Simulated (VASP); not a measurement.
# A single sheet of NbMoS4 in VASP, part 2 of 3

Aim: model a single sheet of NbMoS4 by a slab and find how far its highest filled level lies below the vacuum.

VASP 6.6.1; LDA, spin-polarised, with small moments to start from; plane waves and PAW (S, Mo, Nb_pv).

So far. Step 2 (Surface relaxation): The run ended after 7 ionic steps, 0.018 eV below its first step, once the forces on the free atoms met EDIFFG = -0.03.

### Step 3. Vacuum level and density of states

A static run writes the electrostatic potential without exchange and correlation (LVHAR), which is flat in the vacuum and gives the level to count from. The dipole correction cancels the field that unlike faces would set up across the vacuum.

Contents of INCAR:

```
SYSTEM = NbMoS4
PREC = Normal
ENCUT = 300
EDIFF = 1E-06
NELM = 120
ISMEAR = 0
SIGMA = 0.05
LREAL = .FALSE.
ALGO = Fast
GGA = CA
NBANDS = 39
ISPIN = 2
MAGMOM = 0.6 0.6 0 0 0 0
LMAXMIX = 4
LORBIT = 11
LWAVE = .TRUE.
LCHARG = .TRUE.
IDIPOL = 3
LDIPOL = .TRUE.
DIPOL = 0.5 0.5 0.5
LVHAR = .TRUE.
LVACPOTAV = .TRUE.
LELF = .TRUE.
NEDOS = 1500
```

Contents of POSCAR:

```
NbMoS4
1.0
    5.7030694290      0.0000000000      0.0000000000
    0.0000000000      3.2860748100      0.0000000000
    0.0000000000      0.0000000000     18.1184382997
S Mo Nb
4 1 1
Direct
    0.9896718587      0.0000000000      0.5845170483
    0.5028079186      0.5000000000      0.5828871562
    0.5028437931      0.5000000000      0.4170517239
    0.9896333434      0.0000000000      0.4154055805
    0.6650025507      0.0000000000      0.4999602134
    0.1589299545      0.5000000000      0.4999410347
```

Contents of KPOINTS:

```
Automatic mesh
0
Gamma
4 7 1
0 0 0
```

Contents of KPOINTS_OPT:

```
Line mode
14
Line-mode
Reciprocal
  0.00000000   0.00000000   0.00000000 GAMMA
 -0.50000000   0.00000000   0.00000000 X

 -0.50000000   0.00000000   0.00000000 X
 -0.50000000  -0.50000000   0.00000000 S

 -0.50000000  -0.50000000   0.00000000 S
  0.00000000  -0.50000000   0.00000000 Y

  0.00000000  -0.50000000   0.00000000 Y
  0.00000000   0.00000000   0.00000000 GAMMA

  0.00000000   0.00000000   0.00000000 GAMMA
 -0.50000000  -0.50000000   0.00000000 S
```

PAW data sets: S, Mo and Nb_pv (LDA family, release 64).

The run is started by

```console
$ mpirun -np 2 vasp_std
```

What it wrote:

```text
[banner, memory and clock lines left out]
running    2 mpi-ranks, on    1 nodes
 distrk:  each k-point on    2 cores,    1 groups
 distr:  one band on    1 cores,    2 groups

 POSCAR found type information on POSCAR S MoNb
 POSCAR found :  3 types and       6 ions
 LDA part: xc-table for (Slater(with rela. corr.)+CA(PZ))
 , standard interpolation
|                                                                             |
|           W    W    AA    RRRRR   N    N  II  N    N   GGGG   !!!           |
|           W    W   A  A   R    R  NN   N  II  NN   N  G    G  !!!           |
|           W    W  A    A  R    R  N N  N  II  N N  N  G       !!!           |
|           W WW W  AAAAAA  RRRRR   N  N N  II  N  N N  G  GGG   !            |
|           WW  WW  A    A  R   R   N   NN  II  N   NN  G    G                |
|           W    W  A    A  R    R  N    N  II  N    N   GGGG   !!!           |
|                                                                             |
|     The number of bands has been changed from the values supplied in        |
|     The orbitals not found in the WAVECAR file will be initialized with     |
|     random numbers, which is usually adequate. For correlated               |
|     calculations, however, you should redo the groundstate calculation.     |
|     I found NBANDS = 39. Now, NBANDS = 40.                                  |
|                                                                             |

 POSCAR, INCAR and KPOINTS ok, starting setup
 FFT: planning ... GRIDC
 FFT: planning ... GRID_SOFT
 FFT: planning ... GRID
 WAVECAR not read
 entering main loop
       N       E                     dE             d eps       ncg     rms          rms(c)
DAV:   1     0.205762354624E+03    0.20576E+03   -0.12709E+04  2112   0.518E+02
DAV:   2    -0.272596394783E+02   -0.23302E+03   -0.22174E+03  2616   0.184E+02
DAV:   3    -0.503449977497E+02   -0.23085E+02   -0.22591E+02  2504   0.547E+01
DAV:   4    -0.510649445268E+02   -0.71995E+00   -0.71873E+00  2640   0.127E+01
DAV:   5    -0.510833349755E+02   -0.18390E-01   -0.18387E-01  2576   0.174E+00    0.373E+01
RMM:   6    -0.484139105164E+02    0.26694E+01   -0.72790E+00  2669   0.937E+00    0.131E+01
RMM:   7    -0.483411451088E+02    0.72765E-01   -0.18136E+00  2139   0.524E+00    0.120E+01
RMM:   8    -0.480834364457E+02    0.25771E+00   -0.15796E+00  2619   0.414E+00    0.389E+00
RMM:   9    -0.477767568258E+02    0.30668E+00   -0.31283E-01  2700   0.253E+00    0.147E+00
RMM:  10    -0.477757863485E+02    0.97048E-03   -0.50049E-02  2577   0.103E+00    0.112E+00
RMM:  11    -0.477868308225E+02   -0.11044E-01   -0.16699E-02  2770   0.513E-01    0.386E-01
RMM:  12    -0.477877382324E+02   -0.90741E-03   -0.38906E-03  2947   0.254E-01    0.282E-01
RMM:  13    -0.477932927049E+02   -0.55545E-02   -0.10947E-03  2861   0.122E-01    0.177E-01
RMM:  14    -0.477988185634E+02   -0.55259E-02   -0.93757E-04  2692   0.105E-01    0.140E-01
RMM:  15    -0.477989679437E+02   -0.14938E-03   -0.15259E-04  2863   0.623E-02    0.120E-01
RMM:  16    -0.477996529261E+02   -0.68498E-03   -0.27275E-04  2723   0.502E-02    0.396E-02
RMM:  17    -0.477998404229E+02   -0.18750E-03   -0.61392E-05  2957   0.318E-02    0.413E-02
RMM:  18    -0.477998357149E+02    0.47081E-05   -0.69944E-06  2718   0.114E-02    0.188E-02
RMM:  19    -0.477999039154E+02   -0.68200E-04   -0.84200E-06  2502   0.916E-03    0.457E-03
RMM:  20    -0.477999450524E+02   -0.41137E-04   -0.14099E-06  2083   0.524E-03    0.457E-03
RMM:  21    -0.477999785854E+02   -0.33533E-04   -0.46495E-07  2014   0.403E-03    0.263E-03
RMM:  22    -0.478000193247E+02   -0.40739E-04   -0.11239E-06  2172   0.334E-03    0.277E-03
RMM:  23    -0.478000343810E+02   -0.15056E-04   -0.49530E-07  2047   0.257E-03    0.528E-03
RMM:  24    -0.478000415219E+02   -0.71409E-05   -0.12086E-07  1672   0.204E-03    0.172E-03
RMM:  25    -0.478000469913E+02   -0.54694E-05   -0.23494E-07  1848   0.166E-03    0.844E-04
RMM:  26    -0.478000489724E+02   -0.19811E-05   -0.55159E-08  1628   0.138E-03    0.130E-03
RMM:  27    -0.478000496388E+02   -0.66635E-06   -0.22049E-08  1417   0.858E-04
|                                                                             |
|           W    W    AA    RRRRR   N    N  II  N    N   GGGG   !!!           |
|           W    W   A  A   R    R  NN   N  II  NN   N  G    G  !!!           |
|           W    W  A    A  R    R  N N  N  II  N N  N  G       !!!           |
|           W WW W  AAAAAA  RRRRR   N  N N  II  N  N N  G  GGG   !            |
|           WW  WW  A    A  R   R   N   NN  II  N   NN  G    G                |
|           W    W  A    A  R    R  N    N  II  N    N   GGGG   !!!           |
|                                                                             |
|     Did not find any points to average over, which means that no vacuum     |
|     field-free region was found. Please increase the size of  your cell     |
|     in the dimension of the dipole correction to obtain accurate            |
|     workfunction values.                                                    |
|                                                                             |

   1 F= -.47800050E+02 E0= -.47798337E+02  d E =-.342450E-02  mag=    -0.0001
 Start KPOINTS_OPT (optional k-point list driver)
k-point batch [1-12\70]
       N       E                     dE             ncg
DAV:   1    -0.250998190451E+04   -0.43300E+04     2144
DAV:   2    -0.524152936496E+04   -0.27315E+04     2416
DAV:   3    -0.553333006055E+04   -0.29180E+03     2448
DAV:   4    -0.554283075515E+04   -0.95007E+01     2592
DAV:   5    -0.554305091967E+04   -0.22016E+00     2568
DAV:   6    -0.554305837329E+04   -0.74536E-02     2768
DAV:   7    -0.554305859685E+04   -0.22357E-03     2688
DAV:   8    -0.554305860489E+04   -0.80407E-05     2432
DAV:   9    -0.554305860496E+04   -0.72996E-07     1608
[...]
k-point batch [61-70\70]
       N       E                     dE             ncg
DAV:   1    -0.198277795594E+04   -0.10024E+05     1760
DAV:   2    -0.422624726783E+04   -0.22435E+04     2224
DAV:   3    -0.443564359677E+04   -0.20940E+03     2056
DAV:   4    -0.444150248337E+04   -0.58589E+01     2208
DAV:   5    -0.444163574643E+04   -0.13326E+00     2104
DAV:   6    -0.444164139240E+04   -0.56460E-02     2248
DAV:   7    -0.444164167712E+04   -0.28472E-03     2136
DAV:   8    -0.444164169190E+04   -0.14780E-04     2136
DAV:   9    -0.444164169277E+04   -0.86608E-06     1560
 writing wavefunctions
```

The job ended after 78 s (2 MPI ranks of Intel Xeon 6975P-C (Granite Rapids), shared host; peak memory 0.47 GiB).

OUTCAR, selected parts (step 3):

```text
The static configuration has the point symmetry C_1h.

 Found     12 irreducible k-points:

   k-points           NKPTS =     12   k-points in BZ     NKDIM =     12   number of bands    NBANDS=     40

   NELECT =      41.0000    total number of electrons

 dipolmoment           0.000000      0.000000      0.000116 electrons x Angstroem

 E-fermi :  -2.7924

 spin component 1
 k-point     1 :       0.0000    0.0000    0.0000
  band No.  band energies     occupation
    ...
     16      -4.1513      1.00000
     17      -4.0111      1.00000
     18      -3.8816      1.00000
     19      -3.7733      1.00000
     20      -3.0292      1.00000
     21      -2.0295      0.00000
     22      -0.3443      0.00000
     23       0.0851      0.00000
     24       0.1023      0.00000
     25       0.1779      0.00000
    ...

 k-point     2 :       0.2500    0.0000    0.0000
  band No.  band energies     occupation
    ...
     16      -4.4347      1.00000
     17      -3.9868      1.00000
     18      -3.9824      1.00000
     19      -3.4809      1.00000
     20      -3.2605      1.00000
     21      -2.2450      0.00000
     22      -0.3750      0.00000
     23      -0.1055      0.00000
     24      -0.0732      0.00000
     25       0.4492      0.00000
    ...

 k-point     3 :       0.5000    0.0000    0.0000
  band No.  band energies     occupation
    ...
     16      -4.7892      1.00000
     17      -4.3713      1.00000
     18      -3.7385      1.00000
     19      -3.5767      1.00000
     20      -3.1387      1.00000
     21      -2.7649      0.21847
     22      -0.3696      0.00000
     23      -0.2979      0.00000
     24       0.0724      0.00000
     25       0.2595      0.00000
    ...

 k-point     4 :       0.0000    0.1429    0.0000
  band No.  band energies     occupation
    ...
     16      -4.6760      1.00000
     17      -4.5944      1.00000
     18      -4.0305      1.00000
     19      -3.4697      1.00000
     20      -2.8821      0.99439
     21      -2.2206      0.00000
     22      -0.5262      0.00000
     23      -0.0452      0.00000
     24       0.1050      0.00000
     25       0.4078      0.00000
    ...

  Total       -4.2019924     -3.6188721     -0.3507876      0.0000000      0.0000000      0.0003042
  in kB      -19.8270899    -17.0756382     -1.6551902      0.0000000      0.0000000      0.0014354
  external PRESSURE =     -12.8526394 kB  Pullay stress =       0.0000000 kB

 POSITION                                       TOTAL-FORCE (eV/Angst)
 -----------------------------------------------------------------------------------
      5.64417      0.00000     10.59054        -0.009621      0.000000     -0.007501
      2.86755      1.64304     10.56100        -0.003326      0.000000      0.015685
      2.86775      1.64304      7.55633        -0.003788      0.000000     -0.021533
      5.64395      0.00000      7.52650        -0.009313      0.000000      0.002198
      3.79256      0.00000      9.05850        -0.005236      0.000000      0.004848
      0.90639      1.64304      9.05815         0.031284      0.000000      0.006304
 -----------------------------------------------------------------------------------
    total drift:                                0.001761     -0.000000     -0.000199

  FREE ENERGIE OF THE ION-ELECTRON SYSTEM (eV)
  ---------------------------------------------------
  free  energy   TOTEN  =       -47.8000496388 eV

  energy  without entropy=      -47.7966251387  energy(sigma->0) =      -47.79833739

 vacuum level on the upper side and lower side of the slab         3.563         3.562

 total charge
# of ion       s       p       d       tot
------------------------------------------
    1        1.355   2.363   0.000   3.718
    2        1.356   2.341   0.000   3.698
    3        1.356   2.341   0.000   3.698
    4        1.355   2.363   0.000   3.718
    5        0.417   0.598   4.398   5.412
    6        0.352   6.436   3.109   9.897
--------------------------------------------------
tot          6.192  16.441   7.507  30.140

 magnetization (x)
# of ion       s       p       d       tot
------------------------------------------
    1       -0.000   0.000   0.000   0.000
    2       -0.000   0.000   0.000   0.000
    3        0.000  -0.000   0.000  -0.000
    4        0.000  -0.000   0.000   0.000
    5       -0.000  -0.000  -0.000  -0.000
    6       -0.000  -0.000  -0.000  -0.000
--------------------------------------------------
tot          0.000   0.000  -0.000  -0.000

[... 6 parts as in an earlier step ...]

[... 9 further parts left out ...]
```

With spin, VASP writes an ELF for each channel.

Numbers from this step:

```
electronic cycles                          : 27
DOS at the Fermi level                     : 3.940 states/eV/cell
dipole moment                              : 0, 0, 1.16e-4 e·Å
vacuum levels                              : 3.563, 3.562 eV
work functions of the upper and lower face : 6.355, 6.354 eV
```

Both spin channels agree. Electronic bands along the path, in eV, zero at the Fermi level; # counts the bands kept:

| point | #10 | #11 | #12 | #13 | #14 | #15 | #16 | #17 |
| --- | --- | --- | --- | --- | --- | --- | --- | --- |
| Γ | -1.22 | -1.09 | -0.98 | -0.24 | 0.76 | 2.45 | 2.88 | 2.89 |
| X | -1.58 | -0.95 | -0.78 | -0.35 | 0.03 | 2.42 | 2.49 | 2.86 |
| S | -1.28 | -1.04 | -0.98 | -0.30 | -0.17 | 2.05 | 2.79 | 2.97 |
| Y | -2.57 | -1.28 | -1.02 | -0.23 | -0.21 | 1.97 | 2.86 | 3.01 |
| Γ | -1.22 | -1.09 | -0.98 | -0.24 | 0.76 | 2.45 | 2.88 | 2.89 |
| S | -1.28 | -1.04 | -0.98 | -0.30 | -0.17 | 2.05 | 2.79 | 2.97 |

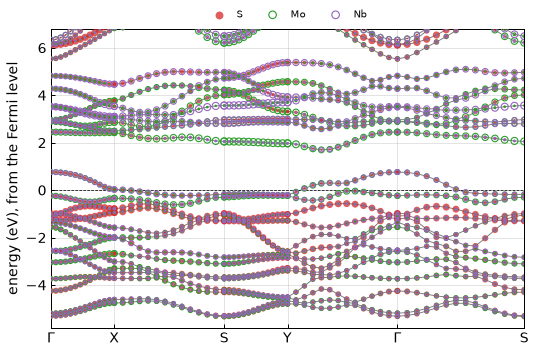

Electronic bands along the path; dots are coloured as in the legend, and their area grows with the weight.

The density of states has structure finer than the step of the table below, so its rows give means over 1 eV, whole bins alone (the curve runs from -12.0 to 7.98 eV). Peaks (eV: height): total -3.6: 13.9, 2.7: 15.4, 2.9: 14.4, 3.2: 12.3; S s -11.9: 7.04, -11.7: 7.54; S p -4.6: 3.72, -3.6: 4.44, -1.2: 4.43, -1.1: 4.29; Mo d -0.4: 4.65, 2.2: 3.38, 2.7: 5.50, 2.9: 3.77; Nb d 2.9: 5.39, 3.2: 4.34, 3.5: 3.95, 3.9: 3.40.

Density of states against energy, zero at the Fermi level; means over each step; values in states/eV/cell:

| energy (eV) | total | S s | S p | Mo d | Nb d |
| --- | --- | --- | --- | --- | --- |
| -11 | 0.0844 | 0.0566 | 4.2e-4 | 0.00490 | 0.00400 |
| -10 | 0 | 0 | 0 | 0 | 0 |
| -9 | 0 | 0 | 0 | 0 | 0 |
| -8 | 0 | 0 | 0 | 0 | 0 |
| -7 | 0 | 0 | 0 | 0 | 0 |
| -6 | 0 | 0 | 0 | 0 | 0 |
| -5 | 4.78 | 0.0466 | 1.46 | 0.689 | 0.409 |
| -4 | 4.12 | 0.133 | 1.37 | 0.510 | 0.302 |
| -3 | 5.95 | 0.0920 | 2.10 | 1.02 | 0.622 |
| -2 | 4.54 | 0.0156 | 1.70 | 0.662 | 0.644 |
| -1 | 4.75 | 0.0564 | 2.27 | 0.289 | 0.308 |
| 0 | 3.52 | 0.0251 | 0.507 | 1.21 | 0.849 |
| 1 | 0.343 | 0.00277 | 0.0493 | 0.0939 | 0.105 |
| 2 | 1.95 | 0.00437 | 0.272 | 1.10 | 0.195 |
| 3 | 7.19 | 0.0961 | 1.18 | 1.91 | 2.24 |
| 4 | 4.74 | 0.0998 | 0.851 | 1.01 | 1.53 |
| 5 | 2.28 | 0.0615 | 0.517 | 0.217 | 0.940 |
| 6 | 1.30 | 0.0400 | 0.0474 | 0.00982 | 0.0172 |
| 7 | 4.68 | 0.0829 | 0.192 | 0.0743 | 0.0879 |

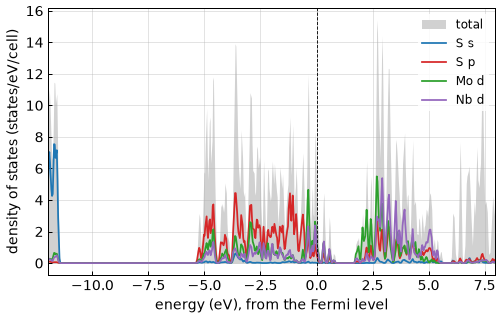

Density of states, plotted against energy.

Zero at the Fermi level. Table of planar average of the electrostatic potential by height:

| height (Å) | planar average of the electrostatic potential (eV) |
| --- | --- |
| 0 | 6.36 |
| 2 | 6.36 |
| 4 | 6.35 |
| 6 | 5.99 |
| 8 | -8.30 |
| 10 | -6.56 |
| 12 | 5.82 |
| 14 | 6.36 |
| 16 | 6.36 |
| 18 | 6.36 |

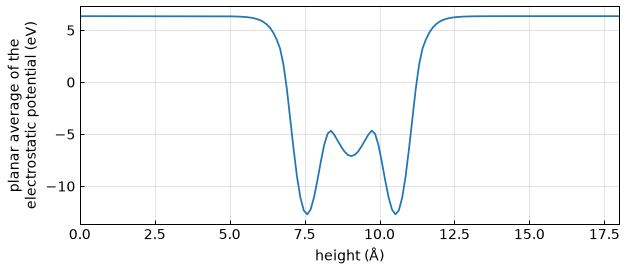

Planar average of the electrostatic potential against height.

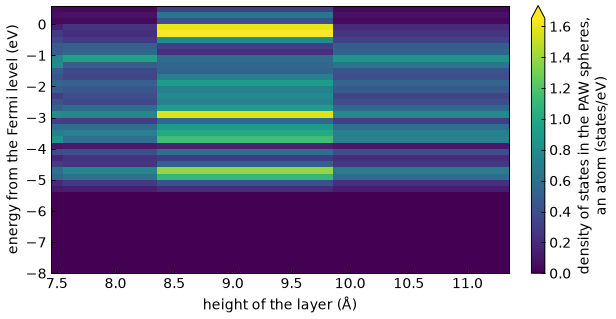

Density of states in the PAW spheres, an atom over height of the layer and energy from the Fermi level.

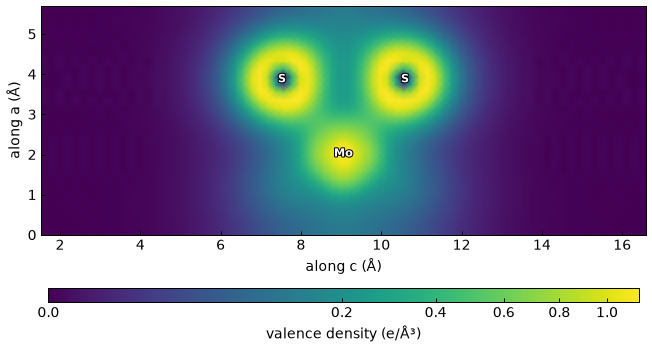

Valence density in the ca plane at fractional y = 0.000, with atoms of S and Mo within 0.2 Å of it. It is the smooth field of the valence electrons, not physical close to the nuclei. The map starts off the cell's origin, so that atoms lie inside it. The colour scale is stretched toward low values. The far vacuum is left out of the map.

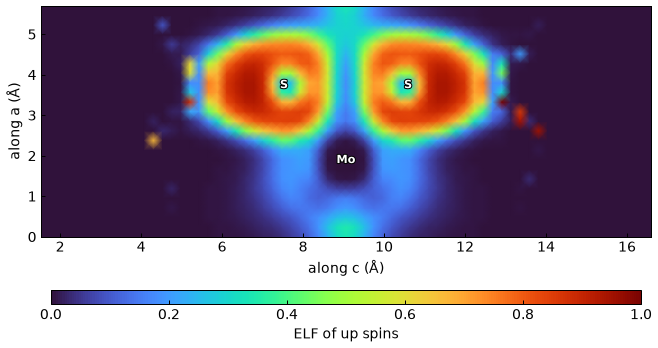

ELF of up spins in the ca plane at fractional y = 0.000, with atoms of S and Mo within 0.2 Å of it. It is the smooth field of the valence electrons, not physical close to the nuclei. The map starts off the cell's origin, so that atoms lie inside it. The far vacuum is left out of the map.

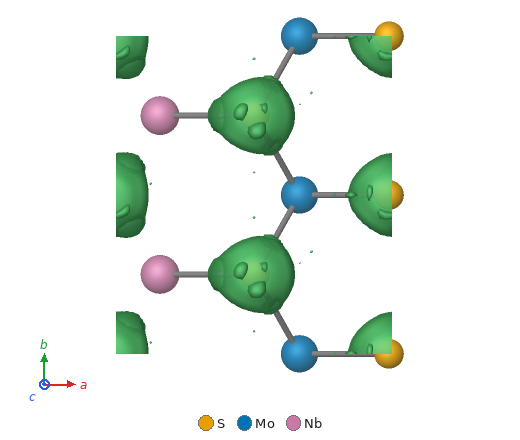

Surface of ELF of up spins = 0.85. 1×2×1 cells are drawn.

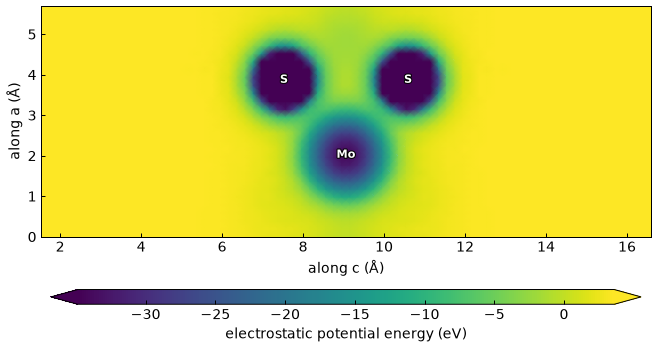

Electrostatic potential energy in the ca plane at fractional y = 0.000, with atoms of S and Mo within 0.2 Å of it. With pseudopotentials it is smooth inside the atoms' cores, unlike the true potential. The map starts off the cell's origin, so that atoms lie inside it. The far vacuum is left out of the map.

The map of layer states is cut here 0.5 eV above the Fermi level, so it leaves out the states above that.

The vacuum level lies 6.36 eV above the Fermi level at the upper face; both faces agree, as the slab has next to no dipole.

The program found no field-free point at its default tolerance, but its printed level agrees with the flat part of the planar average.

On this mesh the fine structure of the density of states is sampling noise, and high empty states may be cut by the number of bands.

(Part 2 of 3 ends here.)

[Lines on the potential files, build, host, timing and source positions are cut from VASP's logs without a mark.]

[Logs are printed without paths, hosts, clocks, repeated set-up lines and the standing remarks that a program may print on its own settings, such as how far it seeks lower states.]

[Hosts, paths, dates, database ids (printed as entryN), source tags and the programs' standing remarks are cut or masked in the printed files.]

[Runs that stopped without an error message from VASP are left out.]

[In band tables of VASP the shares of atoms and orbitals are scaled to a sum of 1 inside the atoms' spheres.]
